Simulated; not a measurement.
# How phonons limit the conductivity of Bi₂Pd

Urvantsevite (Bi₂Pd, space group I4/mmm, No. 139), with a = 3.362 Å and c = 12.790 Å. Computed with PBEsol: phonons by linear response on 6 × 6 × 6 wavevectors and couplings interpolated to a 24 × 24 × 24 mesh, at the computed lattice constants.

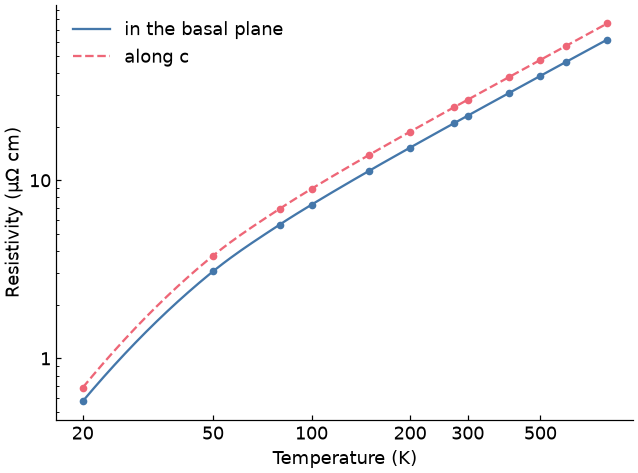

At 300 K scattering by phonons gives 23.0 μΩ cm in the basal plane and 28.3 μΩ cm along c. Above room temperature the resistivity in the basal plane rises as T to the power 1.00, in proportion to T, as the number of phonons does. Impurities, defects and surfaces, which add to the resistivity of a real sample, are left out.

Spin–orbit coupling is left out; with Bi in the crystal it can change these values noticeably.

Cost of the run (DFPT phonons and electron-phonon coupling, PBEsol, Bi2Pd, 3 atoms, k-mesh 18×18×18, cutoff 420 eV, q-mesh 6×6×6, dense mesh 24×24×24): 14 min of wall time on 1 × NVIDIA GB200 (shared by up to 2 runs) with 16 threads of Arm Neoverse V2, shared host.
